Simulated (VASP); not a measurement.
# Adsorption of I2 on the (1 1 0) face of CaF2, part 2 of 11

Wanted: the adsorption energy and geometry of I2 on the (1 1 0) face of CaF2. The molecule starts over a bridge site, tilted. The start is a cell from a database of measured crystal structures.

VASP 6.6.1, plane waves and PAW; the level of theory is named at each step.

So far: The structure; Relaxing the slab.

## Step 2: Relaxing the slab (continued)

Level of this step: r2SCAN; plane waves and PAW (Ca_pv, F) (VASP).

The steps of the relaxation:

```tsv
step	energy less that of the first step (eV)	largest force (eV/Å)
1	0.0000	1.3365
2	-0.1865	0.7493
3	-0.2732	0.5457
4	-0.2746	0.5639
5	-0.3103	0.2077
6	-0.3172	0.0986
7	-0.3173	0.1056
8	-0.3198	0.0504
9	-0.3203	0.0274
```

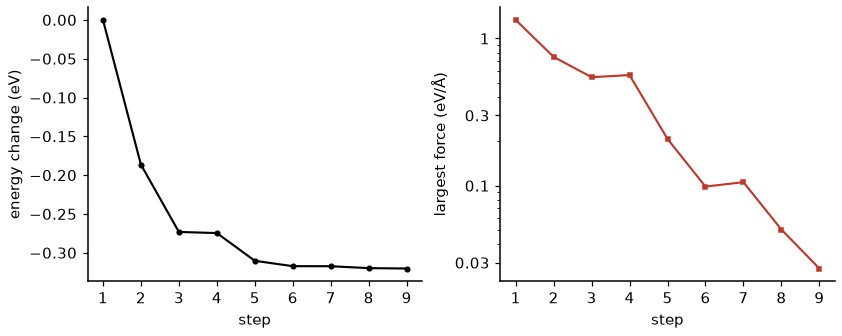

Energy and largest force along the relaxation.

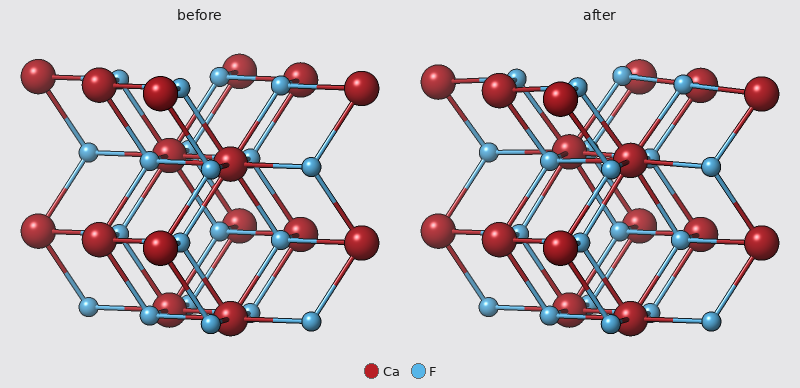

The structure before and after the relaxation, drawn at the same scale.

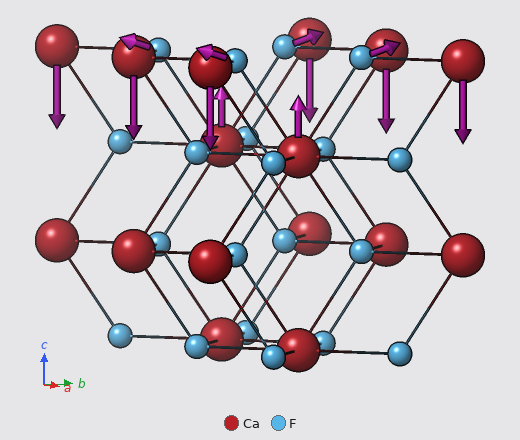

Displacements in the relaxation, exaggerated; the longest in the cell stands for 0.14 Å. Some periodic images of atoms are drawn too.

The atoms that moved most (Å):

```tsv
atom	dx	dy	dz	length
Ca7	0.000	0.000	-0.137	0.137
Ca8	0.000	0.000	-0.137	0.137
Ca5	0.000	0.000	0.091	0.091
Ca6	0.000	0.000	0.091	0.091
F24	0.000	0.070	0.022	0.074
F23	0.000	0.070	0.022	0.074
F22	0.000	-0.070	0.022	0.074
F21	0.000	-0.070	0.022	0.074
```

The relaxed structure:

```xyz
24
Lattice="7.7251 0.0000 0.0000 0.0000 5.4625 0.0000 0.0000 0.0000 25.6650" Properties=species:S:1:pos:R:3
Ca    1.9313    2.7313    7.4500
Ca    5.7939    2.7313    7.4500
Ca    3.8626    0.0000    9.3813
Ca    0.0000    0.0000    9.3813
Ca    5.7939    2.7313   11.4036
Ca    1.9313    2.7313   11.4036
Ca    0.0000    0.0000   13.1067
Ca    3.8626    0.0000   13.1067
F     3.8626    4.0969    7.4500
F     0.0000    4.0969    7.4500
F     3.8626    1.3656    7.4500
F     0.0000    1.3656    7.4500
F     5.7939    1.3656    9.3813
F     1.9313    1.3656    9.3813
F     5.7939    4.0969    9.3813
F     1.9313    4.0969    9.3813
F     0.0000    4.0908   11.3150
F     3.8626    4.0908   11.3150
F     0.0000    1.3717   11.3150
F     3.8626    1.3717   11.3150
F     1.9313    1.2954   13.2663
F     5.7939    1.2954   13.2663
F     1.9313    4.1671   13.2663
F     5.7939    4.1671   13.2663
```

A gap read on the k-mesh alone can miss the band edges.

This step gave:

| Quantity | Value |
| --- | --- |
| electronic cycles | 92 |
| electrons | 176 |
| free energy (TOTEN) | -203.7388 eV |
| Fermi energy | -4.632 eV |
| metallic | no |
| dipole moment | 0, 0, 0.1625 e·Å |
| gap on the k-mesh | 5.846 eV |
| least direct gap on the k-mesh | 5.846 eV |

The run ended after 9 ionic steps, 0.320 eV below its first step, once the forces on the free atoms met EDIFFG = -0.03.

VASP counts the dipole in electrons times Å, so a positive number points the physical dipole along −c.

## Step 3: Vacuum level and density of states

A static run writes the electrostatic potential without exchange and correlation (LVHAR), which is flat in the vacuum and gives the level to count from. The dipole correction cancels the field that unlike faces would set up across the vacuum.

File INCAR:

```
SYSTEM = CaF2
PREC = Normal
ENCUT = 400
EDIFF = 1E-06
NELM = 120
ISMEAR = 0
SIGMA = 0.05
LREAL = Auto
ALGO = Normal
METAGGA = R2SCAN
LASPH = .TRUE.
NBANDS = 140
LORBIT = 11
LWAVE = .FALSE.
LCHARG = .TRUE.
IDIPOL = 3
LDIPOL = .TRUE.
DIPOL = 0.5 0.5 0.403
LVHAR = .TRUE.
LVACPOTAV = .TRUE.
LELF = .TRUE.
NEDOS = 1500
```

File POSCAR:

```
CaF2
1.0
    7.7251415845      0.0000000000      0.0000000000
    0.0000000000      5.4625000000      0.0000000000
    0.0000000000      0.0000000000     25.6649561883
Ca F
8 16
Direct
    0.2500000000      0.5000000000      0.2902790900
    0.7500000000      0.5000000000      0.2902790900
    0.5000000000      0.0000000000      0.3655289900
    0.0000000000      0.0000000000      0.3655289900
    0.7500000000      0.5000000000      0.4443259747
    0.2500000000      0.5000000000      0.4443259747
    0.0000000000      0.0000000000      0.5106866315
    0.5000000000      0.0000000000      0.5106866315
    0.5000000000      0.7500000000      0.2902790900
    0.0000000000      0.7500000000      0.2902790900
    0.5000000000      0.2500000000      0.2902790900
    0.0000000000      0.2500000000      0.2902790900
    0.7500000000      0.2500000000      0.3655289900
    0.2500000000      0.2500000000      0.3655289900
    0.7500000000      0.7500000000      0.3655289900
    0.2500000000      0.7500000000      0.3655289900
    0.0000000000      0.7488802941      0.4408737186
    0.5000000000      0.7488802941      0.4408737186
    0.0000000000      0.2511197059      0.4408737186
    0.5000000000      0.2511197059      0.4408737186
    0.2500000000      0.2371365437      0.5169037253
    0.7500000000      0.2371365437      0.5169037253
    0.2500000000      0.7628634563      0.5169037253
    0.7500000000      0.7628634563      0.5169037253
```

File KPOINTS:

```
Automatic mesh
0
Gamma
2 3 1
0 0 0
```

The projector-augmented-wave data sets are Ca_pv and F (PBE family, release 64).

Command:

```console
> mpirun -np 4 vasp_std
```

The log of the run:

```text
[banner, memory and clock lines left out]
running    4 mpi-ranks, on    1 nodes
 distrk:  each k-point on    4 cores,    1 groups
 distr:  one band on    1 cores,    4 groups

 POSCAR found type information on POSCAR CaF
 POSCAR found :  2 types and      24 ions
 [... a notice as in an earlier step ...]

 LDA part: xc-table for (None), standard interpolation
 POSCAR, INCAR and KPOINTS ok, starting setup
 FFT: planning ... GRIDC
 FFT: planning ... GRID_SOFT
 FFT: planning ... GRID
 WAVECAR not read
 entering main loop
       N       E                     dE             d eps       ncg     rms          rms(c)
DAV:   1     0.324068818759E+04    0.32407E+04   -0.52202E+04  1448   0.121E+03
DAV:   2     0.102784339219E+04   -0.22128E+04   -0.19453E+04  1224   0.422E+02
DAV:   3    -0.707964387083E+02   -0.10986E+04   -0.10423E+04  1428   0.246E+02
DAV:   4    -0.254619180548E+03   -0.18382E+03   -0.18209E+03  1712   0.125E+02
DAV:   5    -0.259706456075E+03   -0.50873E+01   -0.50785E+01  1656   0.276E+01    0.185E+01
DAV:   6    -0.204713840186E+03    0.54993E+02   -0.15947E+01  1900   0.233E+01    0.716E+00
DAV:   7    -0.204088790702E+03    0.62505E+00   -0.93413E+00  1808   0.108E+01    0.559E+00
DAV:   8    -0.205734115616E+03   -0.16453E+01   -0.12105E+01  2000   0.194E+01    0.894E+00
DAV:   9    -0.203888045415E+03    0.18461E+01   -0.46635E+00  1816   0.954E+00    0.230E+00
DAV:  10    -0.203768368479E+03    0.11968E+00   -0.11305E+00  1808   0.386E+00    0.609E-01
DAV:  11    -0.203755483576E+03    0.12885E-01   -0.26308E-01  1848   0.222E+00    0.148E+00
DAV:  12    -0.203725139404E+03    0.30344E-01   -0.12193E-01  1624   0.189E+00    0.677E-01
DAV:  13    -0.203712216030E+03    0.12923E-01   -0.54987E-02  1768   0.104E+00    0.184E-01
DAV:  14    -0.203716217402E+03   -0.40014E-02   -0.16663E-02  1640   0.455E-01    0.127E-01
DAV:  15    -0.203726115180E+03   -0.98978E-02   -0.37131E-03  1416   0.210E-01    0.132E-01
DAV:  16    -0.203731121775E+03   -0.50066E-02   -0.13838E-03  1680   0.177E-01    0.985E-02
DAV:  17    -0.203735092920E+03   -0.39711E-02   -0.12278E-03  1528   0.119E-01    0.508E-02
DAV:  18    -0.203737012492E+03   -0.19196E-02   -0.77454E-04  1752   0.130E-01    0.357E-02
DAV:  19    -0.203738123582E+03   -0.11111E-02   -0.27919E-04  1656   0.699E-02    0.363E-02
DAV:  20    -0.203738500050E+03   -0.37647E-03   -0.84979E-05  1696   0.392E-02    0.146E-02
DAV:  21    -0.203738644752E+03   -0.14470E-03   -0.23029E-05  1544   0.190E-02    0.787E-03
DAV:  22    -0.203738730011E+03   -0.85258E-04   -0.15942E-05  1328   0.162E-02    0.341E-03
DAV:  23    -0.203738758704E+03   -0.28693E-04   -0.38778E-06  1256   0.105E-02    0.282E-03
DAV:  24    -0.203738770008E+03   -0.11304E-04   -0.22625E-06  1184   0.757E-03    0.292E-03
DAV:  25    -0.203738782513E+03   -0.12505E-04   -0.14768E-06  1016   0.718E-03    0.110E-03
DAV:  26    -0.203738784708E+03   -0.21954E-05   -0.17893E-06  1040   0.617E-03    0.220E-03
DAV:  27    -0.203738774903E+03    0.98056E-05   -0.62036E-07  1024   0.452E-03    0.959E-04
DAV:  28    -0.203738770113E+03    0.47898E-05   -0.97951E-07   976   0.431E-03    0.103E-03
DAV:  29    -0.203738772464E+03   -0.23512E-05   -0.57041E-07  1072   0.396E-03    0.445E-04
DAV:  30    -0.203738769281E+03    0.31834E-05   -0.22967E-07   928   0.210E-03    0.343E-04
DAV:  31    -0.203738777487E+03   -0.82062E-05   -0.10134E-07   928   0.170E-03    0.244E-04
DAV:  32    -0.203738787269E+03   -0.97825E-05   -0.72849E-08   848   0.140E-03    0.116E-04
DAV:  33    -0.203738787839E+03   -0.56987E-06   -0.55138E-08   912   0.101E-03
|                                                                             |
|           W    W    AA    RRRRR   N    N  II  N    N   GGGG   !!!           |
|           W    W   A  A   R    R  NN   N  II  NN   N  G    G  !!!           |
|           W    W  A    A  R    R  N N  N  II  N N  N  G       !!!           |
|           W WW W  AAAAAA  RRRRR   N  N N  II  N  N N  G  GGG   !            |
|           WW  WW  A    A  R   R   N   NN  II  N   NN  G    G                |
|           W    W  A    A  R    R  N    N  II  N    N   GGGG   !!!           |
|                                                                             |
|     Did not find any points to average over, which means that no vacuum     |
|     field-free region was found. Please increase the size of  your cell     |
|     in the dimension of the dipole correction to obtain accurate            |
|     workfunction values.                                                    |
|                                                                             |

   1 F= -.20373879E+03 E0= -.20373879E+03  d E =-.192268E-10
```

Elapsed: 10 min, on 4 MPI ranks of Intel Xeon Platinum 8488C (Sapphire Rapids), shared host; peak memory 1 GiB; 40 min of CPU time.

From OUTCAR (step 3):

```text
 Subroutine GETGRP returns: Found  4 space group operations
 (whereof  4 operations were pure point group operations)

The static configuration has the point symmetry C_2v.

 Found      4 irreducible k-points:

   k-points           NKPTS =      4   k-points in BZ     NKDIM =      4   number of bands    NBANDS=    140

   NELECT =     176.0000    total number of electrons

 dipolmoment           0.000000      0.000000      0.164463 electrons x Angstroem

 E-fermi :  -4.6773

 k-point     1 :       0.0000    0.0000    0.0000
  band No.  band energies     occupation
    ...
     84      -5.4857      2.00000
     85      -5.0430      2.00000
     86      -4.9857      2.00000
     87      -4.9505      2.00000
     88      -4.8970      2.00000
     89       0.9421      0.00000
     90       1.5733      0.00000
     91       1.7889      0.00000
     92       2.5603      0.00000
     93       2.7082      0.00000
    ...

 k-point     2 :       0.5000    0.0000    0.0000
  band No.  band energies     occupation
    ...
     84      -5.5145      2.00000
     85      -4.9838      2.00000
     86      -4.9838      2.00000
     87      -4.9335      2.00000
     88      -4.9335      2.00000
     89       1.5400      0.00000
     90       1.5400      0.00000
     91       2.1836      0.00000
     92       2.1836      0.00000
     93       2.4176      0.00000
    ...

  Total      -29.9370550    -19.2270583    -20.7717140      0.0000000      0.0000000      0.0000000
  in kB      -44.2875068    -28.4436287    -30.7287216      0.0000000      0.0000000      0.0000000
  external PRESSURE =     -34.4866191 kB  Pullay stress =       0.0000000 kB

 POSITION                                       TOTAL-FORCE (eV/Angst)
 -----------------------------------------------------------------------------------
      1.93129      2.73125      7.45000        -0.000000     -0.000000      1.408583
      5.79386      2.73125      7.45000        -0.000000     -0.000000      1.408583
      3.86257      0.00000      9.38129        -0.000000     -0.000000     -0.636680
      0.00000      0.00000      9.38129        -0.000000     -0.000000     -0.636680
      5.79386      2.73125     11.40361        -0.000000     -0.000000     -0.016642
      1.93129      2.73125     11.40361        -0.000000     -0.000000     -0.016642
      0.00000      0.00000     13.10675        -0.000000     -0.000000     -0.027479
      3.86257      0.00000     13.10675        -0.000000     -0.000000     -0.027479
      3.86257      4.09688      7.45000         0.000000     -0.586634     -0.386342
      0.00000      4.09688      7.45000         0.000000     -0.586634     -0.386342
      3.86257      1.36563      7.45000         0.000000      0.586634     -0.386342
      0.00000      1.36563      7.45000         0.000000      0.586634     -0.386342
      5.79386      1.36563      9.38129        -0.000000      0.146257      0.044018
      1.93129      1.36563      9.38129         0.000000      0.146257      0.044018
      5.79386      4.09688      9.38129         0.000000     -0.146257      0.044018
      1.93129      4.09688      9.38129        -0.000000     -0.146257      0.044018
      0.00000      4.09076     11.31500        -0.000000     -0.023822      0.005492
      3.86257      4.09076     11.31500        -0.000000     -0.023822      0.005492
      0.00000      1.37174     11.31500        -0.000000      0.023822      0.005492
      3.86257      1.37174     11.31500        -0.000000      0.023822      0.005492
      1.93129      1.29536     13.26631        -0.000000      0.004182     -0.027059
      5.79386      1.29536     13.26631        -0.000000      0.004182     -0.027059
      1.93129      4.16714     13.26631        -0.000000     -0.004182     -0.027059
      5.79386      4.16714     13.26631         0.000000     -0.004182     -0.027059
 -----------------------------------------------------------------------------------
    total drift:                                0.000000      0.000000     -0.246942

  FREE ENERGIE OF THE ION-ELECTRON SYSTEM (eV)
  ---------------------------------------------------
  free  energy   TOTEN  =      -203.7387878393 eV

  energy  without entropy=     -203.7387878393  energy(sigma->0) =     -203.73878784

 vacuum level on the upper side and lower side of the slab         2.099         1.393

 total charge
# of ion       s       p       d       tot
------------------------------------------
    1        0.181   6.139   0.434   6.754
    2        0.181   6.139   0.434   6.754
    3        0.201   6.176   0.499   6.876
    4        0.201   6.176   0.499   6.876
    5        0.197   6.171   0.486   6.853
    6        0.197   6.171   0.486   6.853
    7        0.206   6.173   0.524   6.903
    8        0.206   6.173   0.524   6.903
    9        1.770   4.410   0.000   6.180
   10        1.770   4.410   0.000   6.180
   11        1.770   4.410   0.000   6.180
   12        1.770   4.410   0.000   6.180
   13        1.771   4.429   0.000   6.200
   14        1.771   4.429   0.000   6.200
   15        1.771   4.429   0.000   6.200
   16        1.771   4.429   0.000   6.200
   17        1.772   4.440   0.000   6.212
   18        1.772   4.440   0.000   6.212
   19        1.772   4.440   0.000   6.212
   20        1.772   4.440   0.000   6.212
   21        1.771   4.416   0.000   6.187
   22        1.771   4.416   0.000   6.187
   23        1.771   4.416   0.000   6.187
   24        1.771   4.416   0.000   6.187
--------------------------------------------------
tot         29.903 120.095   3.886 153.884

[... 5 parts as in an earlier step ...]

[... 4 further parts left out ...]
```

This step gave:

```
electronic cycles                                 : 33
Fermi energy                                      : -4.677 eV
dipole moment                                     : 0, 0, 0.1645 e·Å
vacuum levels                                     : 2.099, 1.393 eV
ionisation potentials of the upper and lower face : 6.996, 6.29 eV
electron affinities of the upper and lower face   : 1.157, 0.4509 eV
gap on the k-mesh                                 : 5.839 eV
least direct gap on the k-mesh                    : 5.839 eV
```

The density of states has structure finer than the step of the table below, so its rows give means over 2 eV, whole bins alone (the curve runs from -12.0 to 12.9 eV). Peaks (eV: height): total -2.4: 65.2, -1.9: 60.5, -1.8: 64.9, -0.8: 75.7; Ca s 10.2: 7.42, 10.5: 9.57, 10.8: 8.76, 11.0: 23.5; Ca d 8.9: 28.5, 9.5: 35.1, 10.0: 30.9, 10.5: 29.0; F p -2.4: 45.5, -1.8: 46.3, -1.2: 44.9, -0.8: 59.1.

Density of states against energy, zero at the valence-band top; means over each step; values in states/eV/cell:

```tsv
energy (eV)	total	Ca s	Ca d	F p
-6	0	0	0	0
-4	0.532	0.0385	0.0235	0.347
-2	32.6	0.647	1.46	23.3
0	15.0	0.0295	0.323	11.7
2	0	0	0	0
4	0	0	0	0
6	1.98	0.184	0.107	0.0423
8	16.2	0.703	6.28	0.633
10	32.5	3.52	18.9	0.824
```

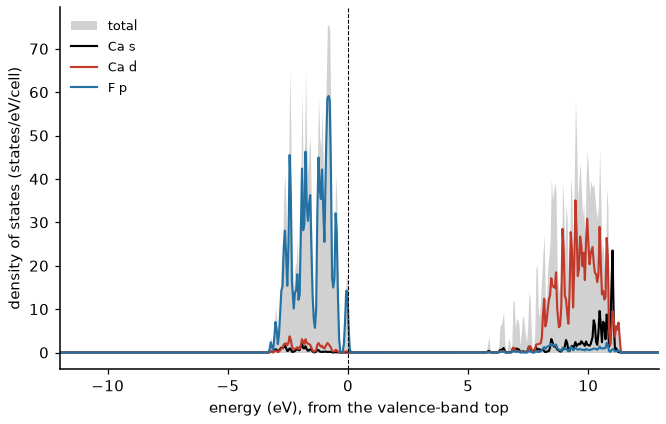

Density of states against energy.

The planar average of the electrostatic potential oscillates, so the rows of the table below give means over windows of 1.94 Å about each position, cut where the curve ends. Its maxima inside the range that stand out by 2 % of the span (Å: eV): 8.5: 4.22, 10.4: 4.34, 12.3: 2.97, 22.7: 6.78. Its minima: 7.4: -3.60, 9.4: -3.73, 11.3: -4.11, 13.2: -3.49.

Zero at the Fermi level. Planar average of the electrostatic potential against height; means over each step:

```tsv
height (Å)	planar average of the electrostatic potential (eV)
0.97	6.07
2.91	6.07
4.85	6.06
6.79	2.07
8.73	0.684
10.67	0.617
12.61	0.0666
14.55	5.71
16.49	6.78
18.43	6.78
20.37	6.78
22.31	6.71
24.25	6.08
```

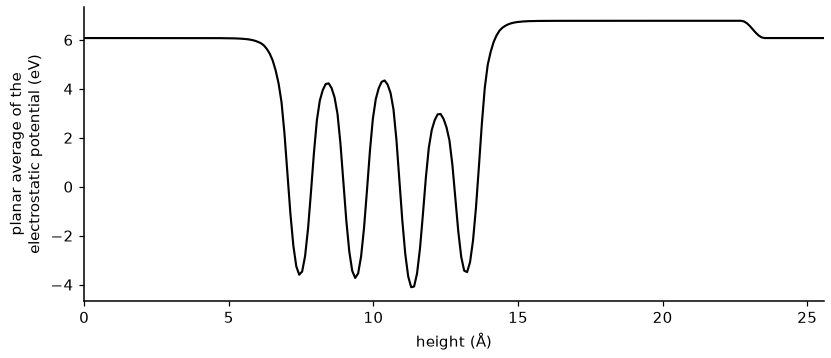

Planar average of the electrostatic potential against height.

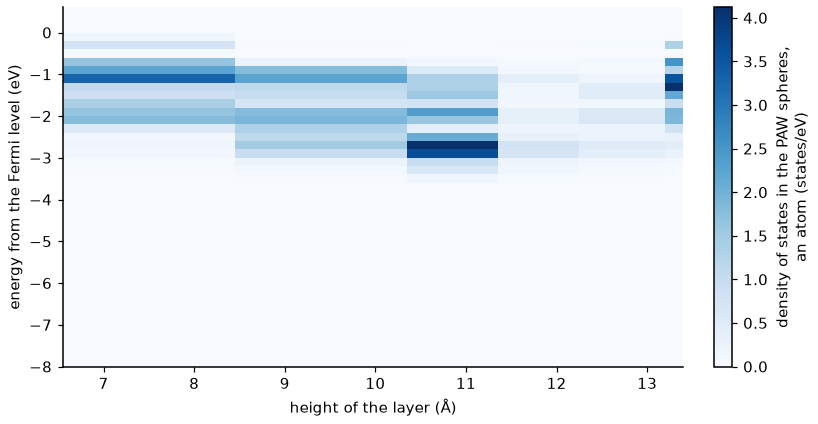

Density of states in the PAW spheres, an atom over height of the layer and energy from the Fermi level.

Force by atom:

```tsv
atom	x (eV/Å)	y (eV/Å)	z (eV/Å)	size
Ca1	0.00	0.00	1.41	1.41
Ca2	0.00	0.00	1.41	1.41
Ca3	0.00	0.00	-0.64	0.64
Ca4	0.00	0.00	-0.64	0.64
Ca5	0.00	0.00	-0.02	0.02
Ca6	0.00	0.00	-0.02	0.02
Ca7	0.00	0.00	-0.03	0.03
Ca8	0.00	0.00	-0.03	0.03
F9	0.00	-0.59	-0.39	0.70
F10	0.00	-0.59	-0.39	0.70
F11	0.00	0.59	-0.39	0.70
F12	0.00	0.59	-0.39	0.70
F13	0.00	0.15	0.04	0.15
F14	0.00	0.15	0.04	0.15
F15	0.00	-0.15	0.04	0.15
F16	0.00	-0.15	0.04	0.15
F17	0.00	-0.02	0.01	0.02
F18	0.00	-0.02	0.01	0.02
F19	0.00	0.02	0.01	0.02
F20	0.00	0.02	0.01	0.02
F21	0.00	0.00	-0.03	0.03
F22	0.00	0.00	-0.03	0.03
F23	0.00	0.00	-0.03	0.03
F24	0.00	0.00	-0.03	0.03
```

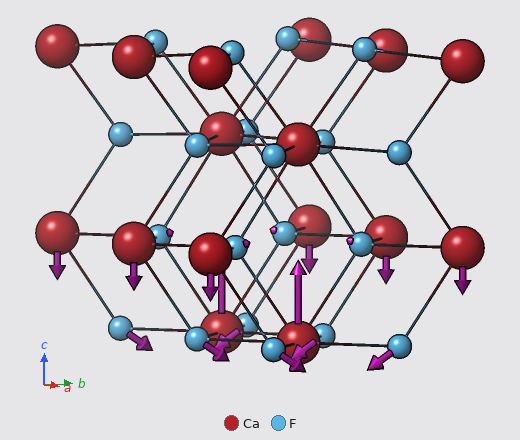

Force as arrows, the longest 1.41 eV/Å. Some periodic images of atoms are drawn too.

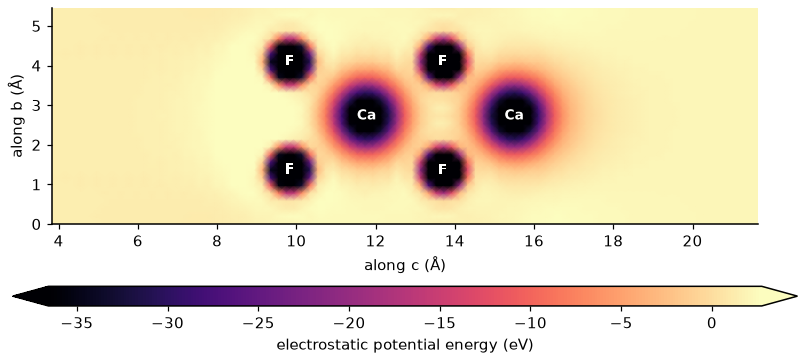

Electrostatic potential energy in the cb plane at fractional x = 0.000, with atoms of Ca and F within 0.2 Å of it. With pseudopotentials it is smooth inside the atoms' cores, unlike the true potential. The map starts off the cell's origin, so that atoms lie inside it. The far vacuum is left out of the map.

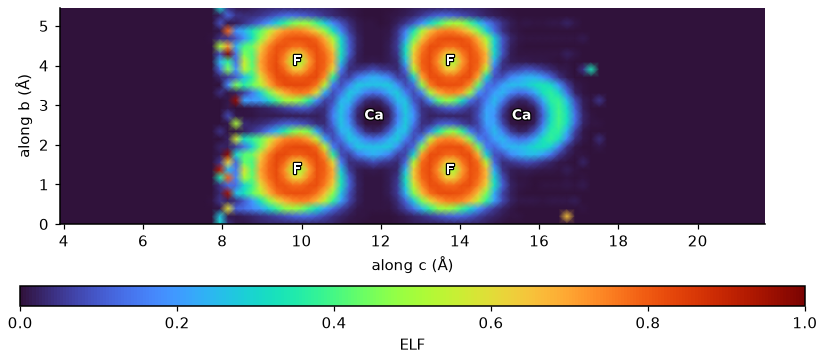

ELF in the cb plane at fractional x = 0.000, with atoms of Ca and F within 0.2 Å of it. It is the smooth field of the valence electrons, not physical close to the nuclei. The map starts off the cell's origin, so that atoms lie inside it. The far vacuum is left out of the map.

(Continued in part 3 of 11.)

[Lines on the potential files, build, host, timing and source positions are cut from VASP's logs without a mark.]

[Logs are printed without paths, hosts, clocks, repeated set-up lines and the standing remarks that a program may print on its own settings, such as how far it seeks lower states.]

[Hosts, paths, dates, database ids (printed as entryN), source tags and the programs' standing remarks are cut or masked in the printed files.]

[Runs that stopped without an error message from VASP are left out.]

[In band tables of VASP the shares of atoms and orbitals are scaled to a sum of 1 inside the atoms' spheres.]
